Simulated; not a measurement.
## Cu$_{3}$Sn: geometry relaxation (part 1 of 2)

The run: geometry relaxation of Cu$_{3}$Sn (4 atoms in the cell). Method and program: DFT r2SCAN, scalar-relativistic, plane waves, PAW, no spin polarisation.

The structure derives from a Materials Project entry. It belongs to a series of runs on one base structure; here: all atoms moved at random, sigma 0.1 A a component, cell strained at random, sigma 0.1; relaxed back.

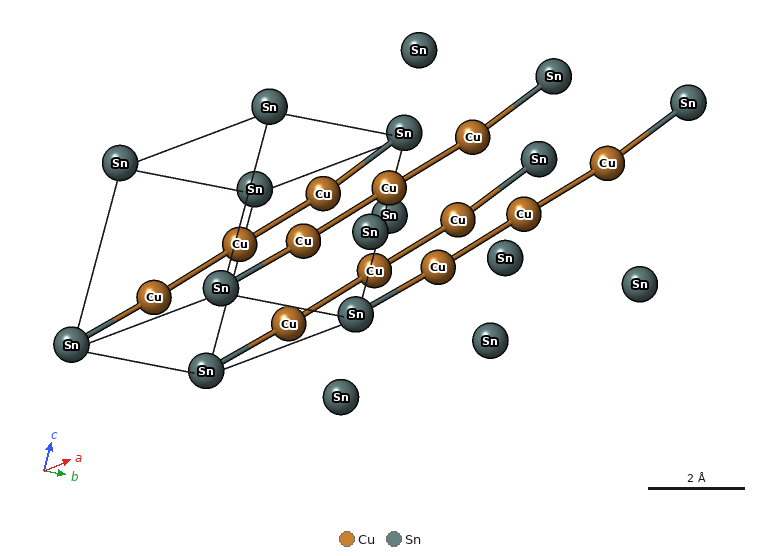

The input geometry (ball-and-stick view of the cell of the calculation, set on other vectors, repeated 2 × 2 × 1, seen at an oblique angle). An atom can appear more than once, as a periodic image. Near neighbours in the periodic cell (some may lie outside the picture): Cu has 2 Cu at 2.21 to 2.34 Å; Cu has 1 Cu at 2.21 to 2.34 Å and 1 Sn at 2.16 to 2.28 Å; Sn has 2 Cu at 2.16 to 2.28 Å.

The input:
```yaml
crystal:
  lattice:
    - [-0.4101688191, 2.4364822839, 2.6805332305]
    - [3.1751392279, -0.6150372913, 2.8854017026]
    - [3.2534040666, 2.7196155947, -0.69330213]
  atoms:
    - { symbol: Cu, position: [0.5080866388, 0.4997078966, 0.4836621508] }
    - { symbol: Cu, position: [0.74680996, 0.7582229454, 0.7617984628] }
    - { symbol: Cu, position: [0.2496759395, 0.2644444978, 0.2353437875] }
    - { symbol: Sn, position: [-0.0045725382, -0.0223753398, 0.0191955988] }
basis:
  ecutwfc: 500
kpoints:
  mp_grid: { grid: [10, 10, 10] }
hamiltonian:
  xc: r2scan
scf:
  occupations: { method: gaussian, width: 0.15 }
output:
  forces: true
  stress: true
  eigenvalues: true
relax:
  adjacent_minimum: "off"
  f_tol: 0.01
  max_steps: 80
  cell: { stress_tol: 0.1 }
```

Hardware: 2 threads of AMD EPYC (Zen 5), 32 GiB of memory available, shared host.

Command:
```bash
dft run input.yaml --threads 2 --pin off --max-ram 5120MiB --backend cpu --events-out ev --progress --plain --runs-dir out
```

The program's output:
```
Engine: dft, x86_64-unknown-linux-gnu
Pseudopotentials: kind: paw
Pseudopotential: Cu, paw, valence charge 19, recommended cutoff 500 eV (meta_gga), Cu.paw
Pseudopotential: Sn, paw, valence charge 14, recommended cutoff 500 eV (meta_gga), Sn.paw
Functional definition: r2SCAN
  parameter k0 = 0.174
  parameter k1 = 0.065
  parameter a1 = 4.9479
  exchange = r2scan_x(k0 = k0, k1 = k1, a1 = a1)
  correlation = r2scan_c
Crystal: 4 atoms, lattice volume = 59.790 Å³
Basis set: ecut = 500 eV, 1517 PW (Γ), exchange–correlation on 108×128×128 points (64 copies of the dense FFT grid, shifted against one another)
Bands: 43, of which v1, the nominal top of the filled ones, is band 36 counted from 1 (35 counted from 0)
Symmetry: 1 space group operations
Space group: P1 (ITA 1), of the structure as read, at distance tolerance 3.9e-5 Å
k-points: 504 of 1000 (time reversal used)
Non-local potential: Cu, projectors of the file, l = 0: 3, l = 1: 2, l = 2: 3, l = 3: 1
Non-local potential: Sn, projectors of the file, l = 0: 2, l = 1: 2, l = 2: 2, l = 3: 2
PAW form: soft (Blöchl's): semilocal exchange-correlation on the pseudo side does not see the compensation charge
PAW frozen core: Cu, regenerated for the run's functional (the file was generated under x = pbe(κ = 0.804, μ = 0.2195149727645171), c = pbe(β = 0.06672455060314922))
PAW frozen core: Sn, regenerated for the run's functional (the file was generated under x = pbe(κ = 0.804, μ = 0.2195149727645171), c = pbe(β = 0.06672455060314922))
PAW one-centre angular grid: Cu, 590 points (default); XC on 160 Gauss nodes
PAW one-centre angular grid: Sn, 590 points (default); XC on 249 of its mesh's 2787 points in the sphere
Initial density: superposition of atomic densities (neutral atoms: chi_scale 0, normalization atom), corrected by the library's trained network
Initial wavefunctions: pseudopotential atomic-orbital guess
Functional: x = r2scan, c = r2scan; τ floored in thin density (d = 2e-4 eV/Å³)
SCF iter   1: F=—  HF=-25929.930823 eV  |F-HF|=—  |Δ(HF+E_count)|=         —  Δρ=3.57e-2  dr2=4.45e-1  dr2_τ=9.37e-3  ethr=1.77e-3  ⟨swp⟩=6.0  Hψ=80460  notcnv=0  defer=49
preconditioner: auto → Kerker (q_TF=auto, 2.808 Å⁻¹)  [metal: Δε(μ)=0.006 eV  Ē_g=13.617 eV  σ=0.150 eV  W_gap=0.02  n_scr=20 (ndim 8)  ℏωp=32.9 eV  f_vac=0.000  D(μ)=1.42/eV (n_scr^D=8)]
SCF iter   2: F=—  HF=-25929.903065 eV  |F-HF|=—  |Δ(HF+E_count)|=   2.78e-2  Δρ=1.40e-2  dr2=4.90e-2  dr2_τ=3.95e-3  ethr=6.27e-4  ⟨swp⟩=2.0  Hψ=36878  notcnv=0  defer=1065
SCF iter   3: F=—  HF=-25929.869374 eV  |F-HF|=—  |Δ(HF+E_count)|=   3.37e-2  Δρ=7.91e-3  dr2=2.79e-2  dr2_τ=1.59e-4  ethr=6.90e-5  ⟨swp⟩=2.0  Hψ=40649  notcnv=0  defer=1065
SCF iter   4: F=—  HF=-25929.862802 eV  |F-HF|=—  |Δ(HF+E_count)|=   6.57e-3  Δρ=1.75e-3  dr2=1.51e-3  dr2_τ=2.62e-5  ethr=3.93e-5  ⟨swp⟩=1.2  Hψ=25980  notcnv=0  defer=1060
SCF iter   5: F=—  HF=-25929.863069 eV  |F-HF|=—  |Δ(HF+E_count)|=   2.67e-4  Δρ=1.68e-3  dr2=8.44e-4  dr2_τ=7.87e-6  ethr=2.13e-6  ⟨swp⟩=2.0  Hψ=29687  notcnv=0  defer=1060
SCF iter   6: F=—  HF=-25929.863387 eV  |F-HF|=—  |Δ(HF+E_count)|=   3.18e-4  Δρ=3.47e-4  dr2=7.51e-5  dr2_τ=2.00e-6  ethr=1.19e-6  ⟨swp⟩=2.0  Hψ=29466  notcnv=0  defer=1060
SCF iter   7: F=—  HF=-25929.863426 eV  |F-HF|=—  |Δ(HF+E_count)|=   3.88e-5  Δρ=1.73e-4  dr2=2.12e-5  dr2_τ=2.28e-7  ethr=1.06e-7  ⟨swp⟩=2.0  Hψ=30078  notcnv=0  defer=1060
SCF iter   8: F=—  HF=-25929.863441 eV  |F-HF|=—  |Δ(HF+E_count)|=   1.54e-5  Δρ=3.13e-4  dr2=3.92e-5  dr2_τ=2.34e-7  ethr=2.99e-8  ⟨swp⟩=2.0  Hψ=38048  notcnv=0  defer=1060  recentre
SCF iter   9: F=—  HF=-25929.863434 eV  |F-HF|=—  |Δ(HF+E_count)|=   6.76e-6  Δρ=5.25e-5  dr2=1.71e-6  dr2_τ=2.27e-8  ethr=2.99e-8  ⟨swp⟩=2.0  Hψ=30255  notcnv=0  defer=1060
SCF iter  10: F=—  HF=-25929.863435 eV  |F-HF|=—  |Δ(HF+E_count)|=   2.56e-7  Δρ=1.41e-5  dr2=1.62e-7  dr2_τ=2.00e-9  ethr=2.40e-9  ⟨swp⟩=2.0  Hψ=29979  notcnv=0  defer=1060
SCF iter  11: F=-25929.863435 eV  HF=-25929.863435 eV  |F-HF|=1.14e-8  |Δ(HF+E_count)|=   4.49e-8  Δρ=6.41e-6  dr2=2.11e-8  dr2_τ=2.79e-10  ethr=1.41e-10  ⟨swp⟩=8.9  Hψ=92557  notcnv=0
SCF 1 converged in 11 iterations: F = -25929.863435 eV  dr2 = 2.11e-8
  greatest PAW one-centre occupation: 1.000 electrons in one spin orbital (limit 2), on the Cu atom at site 0 (counted from 0), in its partial waves of l = 0
relax step   1: F+E_penalty+E_count = -25929.86343473 eV  Δ(F+E_penalty+E_count) = +0.000e0 eV  max|allowed force component| = 2.768e0 eV/Å  Δτ_max = 0.0000 Å  P = +12.442 GPa  Ω = 59.790 Å³  (11 SCF iters, dr2 threshold 1.00e-7 eV, accepted)
Crystal: 4 atoms, lattice volume = 59.651 Å³
Basis set: ecut = 500 eV, 1509 PW (Γ), exchange–correlation on 108×128×128 points (64 copies of the dense FFT grid, shifted against one another)
Initial density: handed on by an earlier stage of this run
Initial wavefunctions: those handed on with the density
iter 1 solved again at ethr=8.33e-5 eV; its pass at ethr=3.10e-3 eV (dr2=5.92e-2 eV) is discarded
SCF iter   1: F=—  HF=-25930.442617 eV  |F-HF|=—  |Δ(HF+E_count)|=         —  Δρ=1.05e-2  dr2=5.91e-2  dr2_τ=7.93e-1  ethr=8.33e-5  ⟨swp⟩=1.2  Hψ=117634  notcnv=0
preconditioner: auto → Kerker (q_TF=auto, 2.809 Å⁻¹)  [metal: Δε(μ)=0.009 eV  Ē_g=13.359 eV  σ=0.150 eV  W_gap=0.03  n_scr=20 (ndim 8)  ℏωp=33.0 eV  f_vac=0.000  D(μ)=1.24/eV (n_scr^D=8)]
SCF iter   2: F=—  HF=-25930.986796 eV  |F-HF|=—  |Δ(HF+E_count)|=   5.44e-1  Δρ=4.28e-3  dr2=7.37e-3  dr2_τ=8.17e-4  ethr=8.33e-5  ⟨swp⟩=2.1  Hψ=43473  notcnv=0  defer=2
SCF iter   3: F=—  HF=-25930.988995 eV  |F-HF|=—  |Δ(HF+E_count)|=   2.20e-3  Δρ=2.90e-3  dr2=3.67e-3  dr2_τ=4.11e-5  ethr=1.04e-5  ⟨swp⟩=2.0  Hψ=34508  notcnv=0  defer=2
SCF iter   4: F=—  HF=-25930.990273 eV  |F-HF|=—  |Δ(HF+E_count)|=   1.28e-3  Δρ=3.52e-3  dr2=5.15e-3  dr2_τ=3.76e-5  ethr=5.17e-6  ⟨swp⟩=2.0  Hψ=39075  notcnv=0  defer=2
SCF iter   5: F=—  HF=-25930.989484 eV  |F-HF|=—  |Δ(HF+E_count)|=   7.89e-4  Δρ=5.23e-4  dr2=1.90e-4  dr2_τ=3.35e-6  ethr=5.17e-6  ⟨swp⟩=2.0  Hψ=30125  notcnv=0  defer=2
SCF iter   6: F=—  HF=-25930.989521 eV  |F-HF|=—  |Δ(HF+E_count)|=   3.63e-5  Δρ=5.63e-4  dr2=1.17e-4  dr2_τ=1.02e-6  ethr=2.67e-7  ⟨swp⟩=2.0  Hψ=38907  notcnv=0  defer=2
SCF iter   7: F=—  HF=-25930.989504 eV  |F-HF|=—  |Δ(HF+E_count)|=   1.68e-5  Δρ=1.80e-4  dr2=1.82e-5  dr2_τ=1.73e-7  ethr=1.65e-7  ⟨swp⟩=2.0  Hψ=29973  notcnv=0  defer=2
SCF iter   8: F=—  HF=-25930.989505 eV  |F-HF|=—  |Δ(HF+E_count)|=   1.67e-6  Δρ=8.19e-5  dr2=3.46e-6  dr2_τ=3.25e-8  ethr=2.57e-8  ⟨swp⟩=2.0  Hψ=31233  notcnv=0  defer=2
SCF iter   9: F=—  HF=-25930.989507 eV  |F-HF|=—  |Δ(HF+E_count)|=   1.12e-6  Δρ=9.39e-5  dr2=3.51e-6  dr2_τ=2.12e-8  ethr=4.87e-9  ⟨swp⟩=2.0  Hψ=35940  notcnv=0  defer=2
SCF iter  10: F=-25930.989506 eV  HF=-25930.989506 eV  |F-HF|=1.96e-8  |Δ(HF+E_count)|=   6.01e-7  Δρ=2.78e-5  dr2=3.63e-7  dr2_τ=3.09e-9  ethr=5.63e-10  ⟨swp⟩=4.8  Hψ=101268  notcnv=0
SCF 2 converged in 10 iterations: F = -25930.989506 eV  dr2 = 3.63e-7
[... from here on the iterations of each SCF are left out, up to the last one ...]
relax step   2: F+E_penalty+E_count = -25930.98950604 eV  Δ(F+E_penalty+E_count) = -1.126e0 eV  max|allowed force component| = 9.159e-1 eV/Å  Δτ_max = 0.0769 Å  P = +3.085 GPa  Ω = 59.651 Å³  energy of the carried Pulay correction = +7.446e-5 eV  (10 SCF iters, dr2 threshold 4.00e-7 eV, accepted)
Crystal: 4 atoms, lattice volume = 57.671 Å³
Basis set: ecut = 500 eV, 1461 PW (Γ), exchange–correlation on 108×128×128 points (64 copies of the dense FFT grid, shifted against one another)
preconditioner: auto → Kerker (q_TF=auto, 2.824 Å⁻¹)  [metal: Δε(μ)=0.006 eV  Ē_g=13.544 eV  σ=0.150 eV  W_gap=0.02  n_scr=18 (ndim 8)  ℏωp=33.5 eV  f_vac=0.000  D(μ)=1.13/eV (n_scr^D=8)]
SCF 3 converged in 10 iterations: F = -25931.539309 eV  dr2 = 3.26e-7
relax step   3: F+E_penalty+E_count = -25931.53930874 eV  Δ(F+E_penalty+E_count) = -5.498e-1 eV  max|allowed force component| = 3.932e-1 eV/Å  Δτ_max = 0.0411 Å  P = +1.759 GPa  Ω = 57.671 Å³  energy of the carried Pulay correction = +1.153e-3 eV  (10 SCF iters, dr2 threshold 4.00e-7 eV, accepted)
Crystal: 4 atoms, lattice volume = 56.983 Å³
Basis set: ecut = 500 eV, 1445 PW (Γ), exchange–correlation on 108×128×128 points (64 copies of the dense FFT grid, shifted against one another)
preconditioner: auto → Kerker (q_TF=auto, 2.830 Å⁻¹)  [metal: Δε(μ)=0.000 eV  Ē_g=13.693 eV  σ=0.150 eV  W_gap=0.00  n_scr=16 (ndim 8)  ℏωp=33.7 eV  f_vac=0.000  D(μ)=0.99/eV (n_scr^D=4)]
SCF 4 converged in 10 iterations: F = -25931.831647 eV  dr2 = 1.39e-7
relax step   4: F+E_penalty+E_count = -25931.83164660 eV  Δ(F+E_penalty+E_count) = -2.923e-1 eV  max|allowed force component| = 2.134e-1 eV/Å  Δτ_max = 0.0339 Å  P = +0.612 GPa  Ω = 56.983 Å³  energy of the carried Pulay correction = +1.536e-3 eV  (10 SCF iters, dr2 threshold 4.00e-7 eV, accepted)
Crystal: 4 atoms, lattice volume = 55.100 Å³
Basis set: ecut = 500 eV, 1395 PW (Γ), exchange–correlation on 108×128×128 points (64 copies of the dense FFT grid, shifted against one another)
preconditioner: auto → Kerker (q_TF=auto, 2.846 Å⁻¹)  [metal: Δε(μ)=0.016 eV  Ē_g=13.921 eV  σ=0.150 eV  W_gap=0.06  n_scr=16 (ndim 8)  ℏωp=34.3 eV  f_vac=0.000  D(μ)=0.90/eV (n_scr^D=0)]
SCF 5 converged in 11 iterations: F = -25931.981503 eV  dr2 = 1.70e-7
relax step   5: F+E_penalty+E_count = -25931.98150265 eV  Δ(F+E_penalty+E_count) = -1.499e-1 eV  max|allowed force component| = 1.467e-1 eV/Å  Δτ_max = 0.0410 Å  P = +3.248 GPa  Ω = 55.100 Å³  energy of the carried Pulay correction = +2.608e-3 eV  (11 SCF iters, dr2 threshold 4.00e-7 eV, accepted)
Crystal: 4 atoms, lattice volume = 55.800 Å³
Basis set: ecut = 500 eV, 1415 PW (Γ), exchange–correlation on 108×128×128 points (64 copies of the dense FFT grid, shifted against one another)
preconditioner: auto → Kerker (q_TF=auto, 2.840 Å⁻¹)  [metal: Δε(μ)=0.004 eV  Ē_g=13.901 eV  σ=0.150 eV  W_gap=0.02  n_scr=16 (ndim 8)  ℏωp=34.1 eV  f_vac=0.000  D(μ)=0.78/eV (n_scr^D=0)]
SCF 6 converged in 10 iterations: F = -25932.050236 eV  dr2 = 2.21e-7
relax step   6: F+E_penalty+E_count = -25932.05023554 eV  Δ(F+E_penalty+E_count) = -6.873e-2 eV  max|allowed force component| = 6.174e-2 eV/Å  Δτ_max = 0.0245 Å  P = +0.823 GPa  Ω = 55.800 Å³  energy of the carried Pulay correction = +2.206e-3 eV  (10 SCF iters, dr2 threshold 4.00e-7 eV, accepted)
Crystal: 4 atoms, lattice volume = 56.099 Å³
Basis set: ecut = 500 eV, 1407 PW (Γ), exchange–correlation on 108×128×128 points (64 copies of the dense FFT grid, shifted against one another)
preconditioner: auto → Kerker (q_TF=auto, 2.838 Å⁻¹)  [metal: Δε(μ)=0.010 eV  Ē_g=13.849 eV  σ=0.150 eV  W_gap=0.04  n_scr=14 (ndim 8)  ℏωp=34.0 eV  f_vac=0.000  D(μ)=0.89/eV (n_scr^D=0)]
SCF 7 converged in 9 iterations: F = -25932.079114 eV  dr2 = 1.18e-7
relax step   7: F+E_penalty+E_count = -25932.07911353 eV  Δ(F+E_penalty+E_count) = -2.888e-2 eV  max|allowed force component| = 1.477e-2 eV/Å  Δτ_max = 0.0081 Å  P = -0.225 GPa  Ω = 56.099 Å³  energy of the carried Pulay correction = +2.035e-3 eV  (9 SCF iters, dr2 threshold 4.00e-7 eV, accepted)
Crystal: 4 atoms, lattice volume = 55.870 Å³
Basis set: ecut = 500 eV, 1409 PW (Γ), exchange–correlation on 108×128×128 points (64 copies of the dense FFT grid, shifted against one another)
preconditioner: auto → Kerker (q_TF=auto, 2.839 Å⁻¹)  [metal: Δε(μ)=0.001 eV  Ē_g=13.874 eV  σ=0.150 eV  W_gap=0.00  n_scr=14 (ndim 8)  ℏωp=34.1 eV  f_vac=0.000  D(μ)=0.95/eV (n_scr^D=2)]
SCF 8 converged in 10 iterations: F = -25932.081608 eV  dr2 = 1.22e-8
relax step   8: F+E_penalty+E_count = -25932.08160784 eV  Δ(F+E_penalty+E_count) = -2.494e-3 eV  max|allowed force component| = 9.712e-3 eV/Å  Δτ_max = 0.0033 Å  P = +0.155 GPa  Ω = 55.870 Å³  energy of the carried Pulay correction = +2.166e-3 eV  (10 SCF iters, dr2 threshold 4.00e-7 eV, accepted)
Crystal: 4 atoms, lattice volume = 56.058 Å³
preconditioner: auto → Kerker (q_TF=auto, 2.838 Å⁻¹)  [metal: Δε(μ)=0.001 eV  Ē_g=13.860 eV  σ=0.150 eV  W_gap=0.00  n_scr=14 (ndim 8)  ℏωp=34.0 eV  f_vac=0.000  D(μ)=0.91/eV (n_scr^D=2)]
SCF 9 converged in 7 iterations: F = -25932.081672 eV  dr2 = 3.36e-7
relax step   9: F+E_penalty+E_count = -25932.08167226 eV  Δ(F+E_penalty+E_count) = -6.441e-5 eV  max|allowed force component| = 2.127e-2 eV/Å  Δτ_max = 0.0062 Å  P = -0.293 GPa  Ω = 56.058 Å³  energy of the carried Pulay correction = +2.059e-3 eV  (7 SCF iters, dr2 threshold 4.00e-7 eV, accepted)
Crystal: 4 atoms, lattice volume = 55.916 Å³
preconditioner: auto → Kerker (q_TF=auto, 2.839 Å⁻¹)  [metal: Δε(μ)=0.001 eV  Ē_g=13.875 eV  σ=0.150 eV  W_gap=0.00  n_scr=14 (ndim 8)  ℏωp=34.0 eV  f_vac=0.000  D(μ)=0.92/eV (n_scr^D=2)]
SCF 10 converged in 7 iterations: F = -25932.082010 eV  dr2 = 8.49e-8
relax step  10: F+E_penalty+E_count = -25932.08200950 eV  Δ(F+E_penalty+E_count) = -3.372e-4 eV  max|allowed force component| = 1.144e-3 eV/Å  Δτ_max = 0.0031 Å  P = +0.050 GPa  Ω = 55.916 Å³  energy of the carried Pulay correction = +2.139e-3 eV  (7 SCF iters, dr2 threshold 4.00e-7 eV, accepted)
Basis set: ecut = 500 eV, 1409 PW (Γ), exchange–correlation on 120×144×144 points (64 copies of the dense FFT grid, shifted against one another)
Initial wavefunctions: pseudopotential atomic-orbital guess (no wavefunctions were taken with the density)
preconditioner: auto → Kerker (q_TF=auto, 2.839 Å⁻¹)  [metal: Δε(μ)=0.009 eV  Ē_g=13.881 eV  σ=0.150 eV  W_gap=0.03  n_scr=14 (ndim 8)  ℏωp=34.0 eV  f_vac=0.000  D(μ)=0.92/eV (n_scr^D=2)]
SCF 11 converged in 11 iterations: F = -25932.086808 eV  dr2 = 2.43e-11
relax step  11: F+E_penalty+E_count = -25932.08680806 eV  Δ(F+E_penalty+E_count) = -4.799e-3 eV  max|allowed force component| = 2.730e-3 eV/Å  Δτ_max = 0.0000 Å  P = +0.085 GPa  Ω = 55.916 Å³  stress off target by 2.81e-1 GPa  SCF on the basis re-selected at this cell (its energy is not comparable with the rows above)  (11 SCF iters)
basis re-selected at this cell: Δ(F+E_penalty+E_count) = -4.799e-3 eV, ΔP = +0.035 GPa vs the last step (what re-selecting the basis moved, of the pressure what is left beyond the Pulay correction that the steps carried, after the strain that the cell walked since its last selection, with what the two solves' SCF thresholds leave and, on support functions, any second-order correction that the steps lacked; it is no measure of the basis error at this ecutwfc). The dense FFT grid was sized anew with the basis: this SCF ran on 30×36×36 points, the steps before it on 27×32×32, so part of this shift can come from that change (see relax.cell in the input reference). This SCF's stress stands 2.81e-1 GPa from its target on what of the cell is left free (relax.cell.stress_tol is 1.00e-1 GPa) and its largest allowed force component is 2.73e-3 eV/Å (relax.f_tol is 1.00e-2 eV/Å): not within both, so this SCF does not close the relaxation
Crystal: 4 atoms, lattice volume = 55.937 Å³
Basis set: ecut = 500 eV, 1401 PW (Γ), exchange–correlation on 120×144×144 points (64 copies of the dense FFT grid, shifted against one another)
preconditioner: auto → Kerker (q_TF=auto, 2.839 Å⁻¹)  [metal: Δε(μ)=0.000 eV  Ē_g=13.868 eV  σ=0.150 eV  W_gap=0.00  n_scr=14 (ndim 8)  ℏωp=34.0 eV  f_vac=0.000  D(μ)=0.90/eV (n_scr^D=2)]
SCF 12 converged in 7 iterations: F = -25932.086968 eV  dr2 = 2.85e-8
relax step  12: F+E_penalty+E_count = -25932.08696823 eV  Δ(F+E_penalty+E_count) = -1.602e-4 eV  max|allowed force component| = 2.184e-4 eV/Å  Δτ_max = 0.0020 Å  P = +0.027 GPa  Ω = 55.937 Å³  energy of the carried Pulay correction = -8.253e-6 eV  (7 SCF iters, dr2 threshold 1.98e-7 eV, accepted)
iter 1 solved again at ethr=7.19e-9 eV; its pass at ethr=3.10e-3 eV (dr2=5.11e-6 eV) is discarded
SCF iter   1: F=—  HF=-25932.086970 eV  |F-HF|=—  |Δ(HF+E_count)|=         —  Δρ=4.69e-5  dr2=5.30e-8  dr2_τ=1.63e-8  ethr=7.19e-9  ⟨swp⟩=4.0  Hψ=145364  notcnv=0
preconditioner: auto → Kerker (q_TF=auto, 2.839 Å⁻¹)  [metal: Δε(μ)=0.084 eV  Ē_g=13.866 eV  σ=0.150 eV  W_gap=0.29  n_scr=14 (ndim 8)  ℏωp=34.0 eV  f_vac=0.000  D(μ)=0.90/eV (n_scr^D=2)]
SCF iter   2: F=—  HF=-25932.086976 eV  |F-HF|=—  |Δ(HF+E_count)|=   5.90e-6  Δρ=2.44e-5  dr2=2.22e-8  dr2_τ=6.20e-8  ethr=7.47e-11  ⟨swp⟩=2.0  Hψ=31276  notcnv=0
SCF iter   3: F=—  HF=-25932.086978 eV  |F-HF|=—  |Δ(HF+E_count)|=   1.93e-6  Δρ=1.09e-5  dr2=1.71e-8  dr2_τ=9.37e-9  ethr=3.12e-11  ⟨swp⟩=2.0  Hψ=38571  notcnv=0
SCF iter   4: F=—  HF=-25932.086978 eV  |F-HF|=—  |Δ(HF+E_count)|=   3.05e-7  Δρ=3.84e-6  dr2=2.89e-9  dr2_τ=9.30e-10  ethr=2.41e-11  ⟨swp⟩=2.0  Hψ=31016  notcnv=0
SCF iter   5: F=—  HF=-25932.086978 eV  |F-HF|=—  |Δ(HF+E_count)|=   2.55e-8  Δρ=2.95e-6  dr2=2.14e-9  dr2_τ=2.54e-10  ethr=4.07e-12  ⟨swp⟩=2.0  Hψ=30782  notcnv=0
SCF iter   6: F=—  HF=-25932.086978 eV  |F-HF|=—  |Δ(HF+E_count)|=   8.46e-9  Δρ=7.60e-7  dr2=2.24e-10  dr2_τ=2.32e-12  ethr=3.02e-12  ⟨swp⟩=2.0  Hψ=30706  notcnv=0
SCF iter   7: F=-25932.086978 eV  HF=-25932.086978 eV  |F-HF|=4.00e-11  |Δ(HF+E_count)|=  3.64e-12  Δρ=3.14e-7  dr2=4.04e-11  dr2_τ=2.40e-12  ethr=1.00e-12  ⟨swp⟩=4.1  Hψ=69366  notcnv=0
SCF 13 converged in 7 iterations: F = -25932.086978 eV  dr2 = 4.04e-11
relax step  13: F+E_penalty+E_count = -25932.08697784 eV  Δ(F+E_penalty+E_count) = -9.613e-6 eV  max|allowed force component| = 2.790e-4 eV/Å  Δτ_max = 0.0000 Å  P = +0.027 GPa  Ω = 55.937 Å³  stress off target by 4.69e-2 GPa  SCF on the basis re-selected at this cell (its energy is not comparable with the rows above)  (7 SCF iters)
```

The r2SCAN cell relaxation behind this (4 atoms in its input) took 10 min (wall time) on 2 threads of AMD EPYC 9R45 (Zen 5). The machine was shared with other jobs. The program was a development build.
